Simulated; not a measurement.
## Zn_Sr (+1) in a 54-atom cell of SrCl2 (Fm-3m)

One charge state (+1) of a substitutional impurity in SrCl2 (Fm-3m), run in a cell of 54 host atoms with 1 Sr taken out and 1 Zn put in.

Program: an electronic-structure code. Level of theory: plane-wave PAW DFT, PBEsol; relaxation and single points of a defect supercell at fixed charge in a uniform background. Results are calculated unless marked as measured.

## (1) Starting point

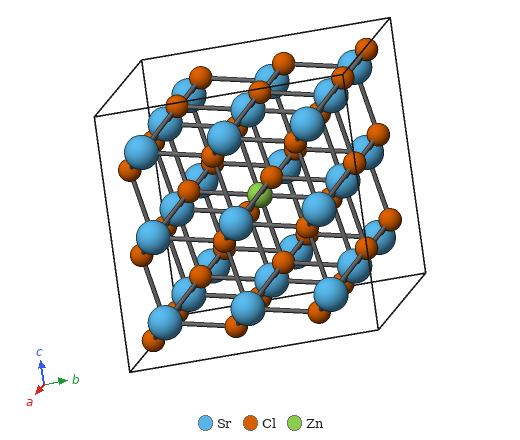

The cell as given, slightly off an axis (strontium blue, chlorine orange, zinc green). Some periodic images of atoms are drawn too.

The cell holds 54 atoms: 17 Sr, 36 Cl and 1 Zn. Its edges and angles: a = 9.769 Å, b = 14.653 Å, c = 14.653 Å, α = 60.0°, β = 60.0°, γ = 60.0°. It derives from SrCl2 (space group Fm-3m). Nearest the centre at fractional (0.500, 0.333, 0.667): Zn43 at 0.00 Å, Cl8 at 2.99 Å, Cl42 at 2.99 Å, Cl5 at 2.99 Å, Cl32 at 2.99 Å, Cl36 at 2.99 Å, Cl18 at 2.99 Å, Cl14 at 2.99 Å. The cell carries charge +1.

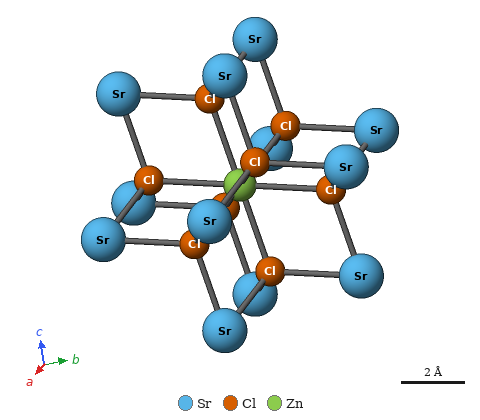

The atoms within 5 Å of the centre.

The host's dielectric constants go in as inputs: 3.02 for the electrons alone, 7.80 with the ions, from a response run on this crystal (DFPT, PBEsol) at that run's own cell.

The cell's shortest repeat is 9.8 Å.

Spin is on, and the cell's moment is fixed at 1 μB.

## (2) Geometry, PBEsol

Random displacements of about 0.05 Å break the site symmetry at the start, so that the relaxation can reach a distorted minimum if there is one. Forces are taken at one point at (¼, ¼, ¼). The cell holds 1 electron fewer than the neutral one, with a uniform background that keeps it neutral on the whole. The electron count is odd, so at least one spin is unpaired; this run locks the moment at 1 μB.

Input file qp1_M1.relax/input.yaml:

```yaml
crystal:
  lattice:
    - [0.0, 6.90765922, 6.90765922]
    - [10.36148883, 0.0, 10.36148883]
    - [10.36148883, 10.36148883, 0.0]
  atoms:
    - { symbol: Sr, position: [0.0, 0.0, 0.0] }
    - { symbol: Cl, position: [0.375, 0.25, 0.25] }
    - { symbol: Cl, position: [0.125, 0.08333333, 0.08333333] }
    - { symbol: Sr, position: [0.0, 0.0, 0.33333333] }
    - { symbol: Cl, position: [0.375, 0.25, 0.58333333] }
    - { symbol: Cl, position: [0.125, 0.08333333, 0.41666667] }
    - { symbol: Sr, position: [0.0, 0.0, 0.66666667] }
    - { symbol: Cl, position: [0.375, 0.25, 0.91666667] }
    - { symbol: Cl, position: [0.125, 0.08333333, 0.75] }
    - { symbol: Sr, position: [0.0, 0.33333333, 0.0] }
    - { symbol: Cl, position: [0.375, 0.58333333, 0.25] }
    - { symbol: Cl, position: [0.125, 0.41666667, 0.08333333] }
    - { symbol: Sr, position: [0.0, 0.33333333, 0.33333333] }
    - { symbol: Cl, position: [0.375, 0.58333333, 0.58333333] }
    - { symbol: Cl, position: [0.125, 0.41666667, 0.41666667] }
    - { symbol: Sr, position: [0.0, 0.33333333, 0.66666667] }
    - { symbol: Cl, position: [0.375, 0.58333333, 0.91666667] }
    - { symbol: Cl, position: [0.125, 0.41666667, 0.75] }
    - { symbol: Sr, position: [0.0, 0.66666667, 0.0] }
    - { symbol: Cl, position: [0.375, 0.91666667, 0.25] }
    - { symbol: Cl, position: [0.125, 0.75, 0.08333333] }
    - { symbol: Sr, position: [0.0, 0.66666667, 0.33333333] }
    - { symbol: Cl, position: [0.375, 0.91666667, 0.58333333] }
    - { symbol: Cl, position: [0.125, 0.75, 0.41666667] }
    - { symbol: Sr, position: [0.0, 0.66666667, 0.66666667] }
    - { symbol: Cl, position: [0.375, 0.91666667, 0.91666667] }
    - { symbol: Cl, position: [0.125, 0.75, 0.75] }
    - { symbol: Sr, position: [0.5, 0.0, 0.0] }
    - { symbol: Cl, position: [0.875, 0.25, 0.25] }
    - { symbol: Cl, position: [0.625, 0.08333333, 0.08333333] }
    - { symbol: Sr, position: [0.5, 0.0, 0.33333333] }
    - { symbol: Cl, position: [0.875, 0.25, 0.58333333] }
    - { symbol: Cl, position: [0.625, 0.08333333, 0.41666667] }
    - { symbol: Sr, position: [0.5, 0.0, 0.66666667] }
    - { symbol: Cl, position: [0.875, 0.25, 0.91666667] }
    - { symbol: Cl, position: [0.625, 0.08333333, 0.75] }
    - { symbol: Sr, position: [0.5, 0.33333333, 0.0] }
    - { symbol: Cl, position: [0.875, 0.58333333, 0.25] }
    - { symbol: Cl, position: [0.625, 0.41666667, 0.08333333] }
    - { symbol: Sr, position: [0.5, 0.33333333, 0.33333333] }
    - { symbol: Cl, position: [0.875, 0.58333333, 0.58333333] }
    - { symbol: Cl, position: [0.625, 0.41666667, 0.41666667] }
    - { symbol: Zn, position: [0.5, 0.33333333, 0.66666667] }
    - { symbol: Cl, position: [0.875, 0.58333333, 0.91666667] }
    - { symbol: Cl, position: [0.625, 0.41666667, 0.75] }
    - { symbol: Sr, position: [0.5, 0.66666667, 0.0] }
    - { symbol: Cl, position: [0.875, 0.91666667, 0.25] }
    - { symbol: Cl, position: [0.625, 0.75, 0.08333333] }
    - { symbol: Sr, position: [0.5, 0.66666667, 0.33333333] }
    - { symbol: Cl, position: [0.875, 0.91666667, 0.58333333] }
    - { symbol: Cl, position: [0.625, 0.75, 0.41666667] }
    - { symbol: Sr, position: [0.5, 0.66666667, 0.66666667] }
    - { symbol: Cl, position: [0.875, 0.91666667, 0.91666667] }
    - { symbol: Cl, position: [0.625, 0.75, 0.75] }
  host:
    repeats: [2, 3, 3]
    atoms:
      - { symbol: Sr, position: [0.0, 0.0, 0.0] }
      - { symbol: Cl, position: [0.75, 0.75, 0.75] }
      - { symbol: Cl, position: [0.25, 0.25, 0.25] }
total_charge: 1
basis:
  ecutwfc: 420
  xc_grid: 2
hamiltonian:
  xc: pbesol
kpoints:
  mp_grid: { grid: [1, 1, 1], shift: [0.25, 0.25, 0.25] }
magnetization:
  spin_polarized: true
  initial_magnetization: 1
  spin_locking: { lock_magnetization: hard }
scf:
  occupations: { method: fixed }
  max_iter: 60
output:
  forces: true
  charged_corrections:
    epsilon: 3.02
    static_epsilon: 7.8
    defect_position: [0.5, 0.333333, 0.666667]
relax:
  f_tol: 0.02
  max_steps: 80
  random_displacement: { amplitude: 0.05, seed: 5459 }
checkpoint:
  write: "../qp1_M1.relax.run"
  compress: false
  write_wavefunctions: true
  write_every: 100000
```

Run with:

```
> dft run input.yaml --threads 4 --pin off --max-ram 7536MiB --backend cpu --events-out ev --progress --plain --runs-dir out
```

Numbers of over 12 decimals in the logs are rounded to 6 here.

What it wrote:

```text
[... repeated set-up lines and file paths are left out, and long positions are rounded to six places ...]
Engine: dft, aarch64-unknown-linux-gnu
Pseudopotentials: kind: paw
Pseudopotential: Sr, paw, valence charge 10, recommended cutoff 420 eV (normal), Sr.paw
Pseudopotential: Cl, paw, valence charge 7, recommended cutoff 420 eV (normal), Cl.paw
Pseudopotential: Zn, paw, valence charge 12, recommended cutoff 420 eV (normal), Zn.paw
Functional definition: PBEsol
  exchange = pbesol_x
  correlation = pbesol_c
Crystal: 54 atoms, lattice volume = 1483.219 Å³
Basis set: ecut = 420 eV, 29085 PW (Γ), exchange–correlation on 144×200×200 points (8 copies of the dense FFT grid, shifted against one another)
Bands: 271, of which v1, the nominal top of the filled ones, is band 217 counted from 1 (216 counted from 0)
Symmetry: 1 space group operations
k-points: 1
Non-local potential: Sr, projectors of the file, l = 0: 3, l = 1: 2, l = 2: 2
Non-local potential: Cl, projectors of the file, l = 0: 2, l = 1: 2, l = 2: 2
Non-local potential: Zn, projectors of the file, l = 0: 2, l = 1: 2, l = 2: 3, l = 3: 1
PAW form: soft (Blöchl's): semilocal exchange-correlation on the pseudo side does not see the compensation charge
PAW frozen core: Sr, regenerated for the run's functional, and the local potential with it (the file was generated under x = pbe(κ = 0.804, μ = 0.219515), c = pbe(β = 0.066725))
PAW frozen core: Cl, regenerated for the run's functional, and the local potential with it (the file was generated under x = pbe(κ = 0.804, μ = 0.219515), c = pbe(β = 0.066725))
PAW frozen core: Zn, regenerated for the run's functional, and the local potential with it (the file was generated under x = pbe(κ = 0.804, μ = 0.219515), c = pbe(β = 0.066725))
PAW one-centre angular grid: Sr, 110 points (default); XC on 64 Gauss nodes
PAW one-centre angular grid: Cl, 110 points (default); XC on 64 Gauss nodes
PAW one-centre angular grid: Zn, 590 points (default); XC on 64 Gauss nodes
Initial density: superposition of atomic densities (chi_scale 0.1, normalization cell, long waves kept (reshape's long-wave potential 0.15 eV rms))
Starting moments: Σ|m| = 1 μB on 54 of 54 sites
Initial wavefunctions: pseudopotential atomic-orbital guess
Functional: x = pbesol(κ = 0.804, μ = 0.123457), c = pbesol(β = 0.046)
SCF iter   1: F=—  HF=-100994.637287 eV  |F-HF|=—  |Δ(HF+E_count)|=         —  Δρ=2.41e-2 (↑2.28e-2 ↓2.41e-2)  dr2=6.34e1  dr2_m=4.80e-2  M=1.000 μB ∫|m|=1.022 μB  β_m=0.30  ethr=3.10e-3  ⟨swp⟩=7.0  Hψ=2030  notcnv=0  defer=104
preconditioner: auto → Resta (q_TF=auto, 2.222 Å⁻¹)  ε∞=3.0  [insulator: Δε(μ)=0.172 eV  Ē_g=13.489 eV  n_scr=280 (ndim 8)  ℏωp=19.3 eV  f_vac=0.014  ε∞_Penn≈3.0]
spin=Collinear: Resta preconditioning applied to the charge; magnetization (m = ρ↑ − ρ↓) channel mixes plain (no charge-response kernel on spin).
SCF iter   2: F=—  HF=-100979.444245 eV  |F-HF|=—  |Δ(HF+E_count)|=    1.52e1  Δρ=1.43e-2 (↑1.35e-2 ↓1.43e-2)  dr2=2.46e1  dr2_m=1.51e-2  M=1.000 μB ∫|m|=1.031 μB  β_m=0.52  ethr=3.10e-3  ⟨swp⟩=3.0  Hψ=956  notcnv=0  defer=105
SCF iter   3: F=—  HF=-100969.974062 eV  |F-HF|=—  |Δ(HF+E_count)|=    9.47e0  Δρ=7.40e-3 (↑3.96e-3 ↓7.40e-3)  dr2=3.80e0  dr2_m=9.95e-2  M=1.000 μB ∫|m|=1.132 μB  β_m=0.53  ethr=3.10e-3  ⟨swp⟩=4.0  Hψ=1451  notcnv=0  defer=102
SCF iter   4: F=—  HF=-100969.550433 eV  |F-HF|=—  |Δ(HF+E_count)|=   4.24e-1  Δρ=3.46e-3 (↑2.44e-3 ↓3.46e-3)  dr2=8.66e-1  dr2_m=1.84e-2  M=1.000 μB ∫|m|=1.098 μB  β_m=0.61  ethr=8.77e-4  ⟨swp⟩=3.0  Hψ=825  notcnv=0  defer=105
SCF iter   5: F=—  HF=-100969.520202 eV  |F-HF|=—  |Δ(HF+E_count)|=   3.02e-2  Δρ=1.93e-3 (↑1.32e-3 ↓1.93e-3)  dr2=2.35e-1  dr2_m=5.52e-3  M=1.000 μB ∫|m|=1.077 μB  β_m=0.61  ethr=2.00e-4  ⟨swp⟩=3.0  Hψ=747  notcnv=0  defer=105
SCF iter   6: F=—  HF=-100969.522642 eV  |F-HF|=—  |Δ(HF+E_count)|=   2.44e-3  Δρ=9.26e-4 (↑4.10e-4 ↓9.26e-4)  dr2=5.25e-2  dr2_m=2.33e-3  M=1.000 μB ∫|m|=1.076 μB  β_m=0.67  ethr=5.42e-5  ⟨swp⟩=3.0  Hψ=743  notcnv=0  defer=105
SCF iter   7: F=—  HF=-100969.538706 eV  |F-HF|=—  |Δ(HF+E_count)|=   1.61e-2  Δρ=3.68e-4 (↑2.55e-4 ↓3.68e-4)  dr2=7.50e-3  dr2_m=3.45e-4  M=1.000 μB ∫|m|=1.074 μB  β_m=0.70  ethr=1.21e-5  ⟨swp⟩=3.5  Hψ=748  notcnv=0  defer=105
SCF iter   8: F=—  HF=-100969.545522 eV  |F-HF|=—  |Δ(HF+E_count)|=   6.82e-3  Δρ=1.59e-4 (↑1.20e-4 ↓1.59e-4)  dr2=1.43e-3  dr2_m=5.38e-5  M=1.000 μB ∫|m|=1.074 μB  β_m=0.74  ethr=1.73e-6  ⟨swp⟩=2.5  Hψ=742  notcnv=0  defer=105
SCF iter   9: F=—  HF=-100969.548171 eV  |F-HF|=—  |Δ(HF+E_count)|=   2.65e-3  Δρ=6.67e-5 (↑3.56e-5 ↓6.67e-5)  dr2=1.95e-4  dr2_m=8.63e-6  M=1.000 μB ∫|m|=1.074 μB  β_m=0.72  ethr=3.30e-7  ⟨swp⟩=3.5  Hψ=751  notcnv=0  defer=105
SCF iter  10: F=—  HF=-100969.548351 eV  |F-HF|=—  |Δ(HF+E_count)|=   1.80e-4  Δρ=2.58e-5 (↑1.66e-5 ↓2.58e-5)  dr2=3.70e-5  dr2_m=1.37e-6  M=1.000 μB ∫|m|=1.074 μB  β_m=0.74  ethr=4.51e-8  ⟨swp⟩=2.0  Hψ=674  notcnv=0  defer=105
SCF iter  11: F=—  HF=-100969.548429 eV  |F-HF|=—  |Δ(HF+E_count)|=   7.83e-5  Δρ=9.89e-6 (↑5.49e-6 ↓9.89e-6)  dr2=4.92e-6  dr2_m=2.78e-7  M=1.000 μB ∫|m|=1.074 μB  β_m=0.82  ethr=2.31e-9  ⟨swp⟩=4.0  Hψ=1555  notcnv=0
SCF iter  12: F=—  HF=-100969.548443 eV  |F-HF|=—  |Δ(HF+E_count)|=   1.34e-5  Δρ=7.02e-6 (↑2.77e-6 ↓7.02e-6)  dr2=2.94e-6  dr2_m=1.19e-7  M=1.000 μB ∫|m|=1.074 μB  β_m=0.72  ethr=1.14e-9  ⟨swp⟩=3.0  Hψ=1200  notcnv=0
SCF iter  13: F=-100969.548444 eV  HF=-100969.548444 eV  |F-HF|=4.90e-8  |Δ(HF+E_count)|=   1.16e-6  Δρ=2.44e-6 (↑1.23e-6 ↓2.44e-6)  dr2=3.22e-7  dr2_m=1.77e-8  M=1.000 μB ∫|m|=1.074 μB  ethr=6.80e-10  ⟨swp⟩=3.0  Hψ=1174  notcnv=0
SCF 1 converged in 13 iterations: F = -100969.548444 eV  dr2 = 3.22e-7
  greatest PAW one-centre occupation: 0.989 electrons in one spin orbital (limit 2), on the Zn atom at site 42 (counted from 0), in its partial waves of l = 2
relax step   1: F+E_penalty+E_count = -100969.54844375 eV  Δ(F+E_penalty+E_count) = +0.000e0 eV  max|allowed force component| = 4.912e-1 eV/Å  Δτ_max = 0.0000 Å  (13 SCF iters, dr2 threshold 1.00e-5 eV, accepted)
[... the SCF cycles and remarks between the steps are left out from here to the last step ...]
relax step   2: F+E_penalty+E_count = -100970.23912167 eV  Δ(F+E_penalty+E_count) = -6.907e-1 eV  max|allowed force component| = 1.622e-1 eV/Å  Δτ_max = 0.1933 Å  (11 SCF iters, dr2 threshold 1.51e-5 eV, accepted)
relax step   3: F+E_penalty+E_count = -100970.29928931 eV  Δ(F+E_penalty+E_count) = -6.017e-2 eV  max|allowed force component| = 7.366e-2 eV/Å  Δτ_max = 0.0788 Å  (34 SCF iters, dr2 threshold 1.64e-6 eV, accepted)
[...]
relax step  16: F+E_penalty+E_count = -100971.22272161 eV  Δ(F+E_penalty+E_count) = +2.611e-4 eV  max|allowed force component| = 5.220e-2 eV/Å  Δτ_max = 0.1000 Å  (9 SCF iters, rejected (line search))
relax step  17: F+E_penalty+E_count = -100971.22522448 eV  Δ(F+E_penalty+E_count) = -2.242e-3 eV  max|allowed force component| = 1.642e-2 eV/Å  Δτ_max = 0.0494 Å  (9 SCF iters, accepted)
relax step  18: F+E_penalty+E_count = -100971.22618964 eV  Δ(F+E_penalty+E_count) = -9.652e-4 eV  max|allowed force component| = 1.273e-2 eV/Å  Δτ_max = 0.0493 Å  (9 SCF iters, accepted)
relax step  19: F+E_penalty+E_count = -100971.22670746 eV  Δ(F+E_penalty+E_count) = -5.178e-4 eV  max|allowed force component| = 1.866e-2 eV/Å  Δτ_max = 0.0672 Å  (9 SCF iters, accepted)
SCF iter   1: F=—  HF=-100971.226809 eV  |F-HF|=—  |Δ(HF+E_count)|=         —  Δρ=1.53e-4 (↑8.22e-5 ↓1.53e-4)  dr2=6.84e-4  dr2_m=7.67e-5  M=1.000 μB ∫|m|=1.071 μB  β_m=0.30  ethr=1.69e-6  ⟨swp⟩=5.0  Hψ=1049  notcnv=0  defer=105
SCF iter   2: F=—  HF=-100971.226669 eV  |F-HF|=—  |Δ(HF+E_count)|=   1.40e-4  Δρ=1.04e-4 (↑5.52e-5 ↓1.04e-4)  dr2=2.34e-4  dr2_m=4.00e-5  M=1.000 μB ∫|m|=1.071 μB  β_m=0.52  ethr=1.58e-7  ⟨swp⟩=2.0  Hψ=688  notcnv=0  defer=105
SCF iter   3: F=—  HF=-100971.226637 eV  |F-HF|=—  |Δ(HF+E_count)|=   3.24e-5  Δρ=2.55e-5 (↑1.48e-5 ↓2.55e-5)  dr2=9.27e-6  dr2_m=3.42e-6  M=1.000 μB ∫|m|=1.072 μB  β_m=0.59  ethr=5.41e-8  ⟨swp⟩=2.0  Hψ=847  notcnv=0  defer=96
SCF iter   4: F=—  HF=-100971.227009 eV  |F-HF|=—  |Δ(HF+E_count)|=   3.73e-4  Δρ=6.76e-6 (↑5.28e-6 ↓6.76e-6)  dr2=9.56e-7  dr2_m=2.73e-7  M=1.000 μB ∫|m|=1.072 μB  β_m=0.70  ethr=2.14e-9  ⟨swp⟩=2.5  Hψ=874  notcnv=0  defer=94
SCF iter   5: F=—  HF=-100971.227010 eV  |F-HF|=—  |Δ(HF+E_count)|=   5.13e-7  Δρ=1.33e-6 (↑1.33e-6 ↓1.30e-6)  dr2=1.01e-7  dr2_m=5.22e-9  M=1.000 μB ∫|m|=1.072 μB  β_m=0.71  ethr=2.21e-10  ⟨swp⟩=2.5  Hψ=874  notcnv=0  defer=94
iter 6 did not close the SCF: its close was put off for a magnetic moment that had not settled (scf_convergence_deferred on its scf_iter line)
SCF iter   6: F=-100971.227010 eV  HF=-100971.227010 eV  |F-HF|=5.20e-9  |Δ(HF+E_count)|=   2.44e-8  Δρ=5.59e-7 (↑4.96e-7 ↓5.59e-7)  dr2=1.47e-8  dr2_m=7.44e-10  M=1.000 μB ∫|m|=1.072 μB  β_m=0.78  ethr=2.31e-11  ⟨swp⟩=4.0  Hψ=1527  notcnv=0
SCF iter   7: F=-100971.227010 eV  HF=-100971.227010 eV  |F-HF|=6.11e-9  |Δ(HF+E_count)|=   1.27e-8  Δρ=3.57e-7 (↑3.45e-7 ↓3.57e-7)  dr2=5.09e-9  dr2_m=3.37e-11  M=1.000 μB ∫|m|=1.072 μB  ethr=3.39e-12  ⟨swp⟩=1.0  Hψ=1397  notcnv=0
SCF 20 converged in 7 iterations: F = -100971.227010 eV  dr2 = 5.09e-9
relax step  20: F+E_penalty+E_count = -100971.22700989 eV  Δ(F+E_penalty+E_count) = -3.024e-4 eV  max|allowed force component| = 6.230e-3 eV/Å  Δτ_max = 0.0090 Å  (7 SCF iters, accepted)
NSCF: frozen V_eff on 1 k-points
the band table was solved once a step of the walk had ended and its energy, with any forces and stress, was formed, with the checks that follow a solve (2863 applications of the Hamiltonian). They found nothing against the state; [...]
SCF converged after 7 iterations
Stability checked in part: among states of this total moment the steps that led to this state did not find it unstable. No probe was made; neither looks for a lower state of another moment (fixed_total_moment; see scf.lower_state_search)
Magnetization: 1.0000 μB (217.0000 up, 216.0000 down)
Absolute magnetization: 1.0708 μB (∫|ρ↑−ρ↓|, with the PAW one-centre terms)
Spin contamination: 0.0016 ħ² per cell (⟨S²⟩ above its minimum at these occupations)
Per-site moments (μB) at R_I (Å): [(0.000699237, 1.210704), (8.81439823487998e-5, 1.189160), (2.061579596114422e-5, 1.217824), [... 51 left out ...]
Free energy (F): -100971.227010 eV
Harris-Foulkes:  -100971.227010 eV  (|F-HF|=6.11e-9)
Internal energy: -100971.227010 eV  (E = F + TS)
E sigma→0 (E₀):  -100971.227010 eV
Fermi energy:    3.257993 (↑ 3.257993, ↓ 3.184509) eV
--- Per-component energies (eV) ---
  E_band       = -2509.574024
  E_kinetic    = 10091.794803
  E_local      = -22883.110384  (includes V_loc(G=0)·N_el)
  E_nonlocal   = 5116.107475
  E_hartree    = 6678.663371
  E_xc         = -6874.328231
  E_vxc        = -7175.080488  (∫ρ·V_xc dr)
  E_paw        = -69857.830939  (= ΣΔE_a)
  E_vpaw       = -1016.618553  (= ΣTr[D̂ρ^β])
  E_aug_tail   = 0.002991  (compensation charges beyond the density's cutoff)
  E_ewald      = -23248.430912
  E_core_change = 5.904817  (= ΣΔE_core)
  E_smearing   = -0.000000  (= −TS)
  E_closure    = -0.000000  (closes the sum)
  E_deformation_potential = 11.669609  (in the stress; not in F)
  Σ components = -100971.227010   (vs F -100971.227010, Δ=0.00e0)
--- Forces (eV/Å), atoms counted from 1 ---
  atom   1  Sr     0.00191527     0.00282501    -0.00207113
  atom   2  Cl    -0.00001381    -0.00066062     0.00023642
  [... 2 atoms left out ...]
  atom   5  Cl     0.00536021     0.00488931     0.00289520
  [... 2 atoms left out ...]
  atom   8  Cl    -0.00097497     0.00125828    -0.00085058
  [... 5 atoms left out ...]
  atom  14  Cl    -0.00100372    -0.00041755    -0.00064398
  [... 3 atoms left out ...]
  atom  18  Cl    -0.00622186    -0.00439591     0.00321147
  [... 13 atoms left out ...]
  atom  32  Cl     0.00165321     0.00171381    -0.00219402
  [... 3 atoms left out ...]
  atom  36  Cl     0.00228881    -0.00216633     0.00083010
  [... 5 atoms left out ...]
  atom  42  Cl     0.00368840     0.00360631    -0.00622992
  atom  43  Zn    -0.00161034     0.00097174     0.00319164
  [... 1 atom left out ...]
  atom  45  Cl    -0.00021746    -0.00256474    -0.00160577
  [... 6 atoms left out ...]
  atom  52  Sr    -0.00190699    -0.00333211    -0.00300926
  [... 2 atoms left out ...]
  max |Σ_I F_I| component: 2.44e-5 eV/Å
--- Charged-cell corrections in eV (Makov–Payne, q = +1.000 e, ε = 7.800) ---
  F (periodic)     = -100971.227010  (uncorrected; the corrections below are reported, never added to it)
  E_corr1          = +0.226979  (monopole, q²α_M/2εL)
  F Makov-Payne    = -100971.000030  (F + E_corr1; no measured alignment; for a localised charge, not one spread in a band: unchecked)
  no potential alignment in this run, which stands beside a crystal: run the host's input off dft write-host-input, and read the two finished runs by dft place-levels (neither reads a slab, a wire or a sheet, whose cell leaves a vacuum)
--- Band table (eV) ---
  k-point 0 ↑: bands = ["-29.5355", "-29.5141", "-29.5106", "-29.5066", [... 263 left out ...] "10.5337", "10.5712", "10.6095", "10.6291"]
  k-point 0 ↓: bands = ["-29.5361", "-29.5141", "-29.5106", "-29.5061", [... 263 left out ...] "10.5370", "10.5751", "10.6139", "10.6336"]
--- Relaxed structure (20 steps of the walk, 18 accepted, 0 SCFs on fresh bases) ---
  F+E_penalty+E_count = -100971.22700989 eV   max|allowed force component| = 6.230e-3 eV/Å
  atoms:
    - { symbol: Sr, position: [0.002338, 0.002124, -0.003204] }
    - { symbol: Cl, position: [0.385922, 0.247670, 0.245134] }
    [... 2 atoms left out ...]
    - { symbol: Cl, position: [0.359114, 0.241666, 0.579211] }
    [... 2 atoms left out ...]
    - { symbol: Cl, position: [0.363326, 0.244254, 0.935741] }
    [... 5 atoms left out ...]
    - { symbol: Cl, position: [0.372571, 0.604295, 0.568294] }
    [... 3 atoms left out ...]
    - { symbol: Cl, position: [0.175427, 0.402381, 0.746860] }
    [... 13 atoms left out ...]
    - { symbol: Cl, position: [0.901737, 0.247578, 0.567016] }
    [... 3 atoms left out ...]
    - { symbol: Cl, position: [0.598043, 0.120387, 0.744694] }
    [... 5 atoms left out ...]
    - { symbol: Cl, position: [0.531106, 0.366379, 0.520616] }
    - { symbol: Zn, position: [0.462352, 0.313067, 0.725828] }
    [... 1 atom left out ...]
    - { symbol: Cl, position: [0.598232, 0.398894, 0.738824] }
    [... 6 atoms left out ...]
    - { symbol: Sr, position: [0.497152, 0.670208, 0.661413] }
    [... 2 atoms left out ...]
```

Run time: 27 min. Hardware: 4 threads of Arm Neoverse N1, shared host; peak memory 4.4 GiB; 1.8 h of CPU time.

(Continued in part 2 of 2.)

[Logs are printed without paths, hosts, clocks, repeated set-up lines and the standing remarks that a program may print on its own settings, such as how far it seeks lower states.]

[Hosts, paths, dates, database ids (printed as entryN), source tags and the programs' standing remarks are cut or masked in the printed files.]

[A defect's name tells the site on which it was built; relaxed atoms can leave that site.]

[For some hosts the program warned that the k-mesh of the response run may be too coarse for force constants and the static dielectric constant; such warnings are not shown here.]
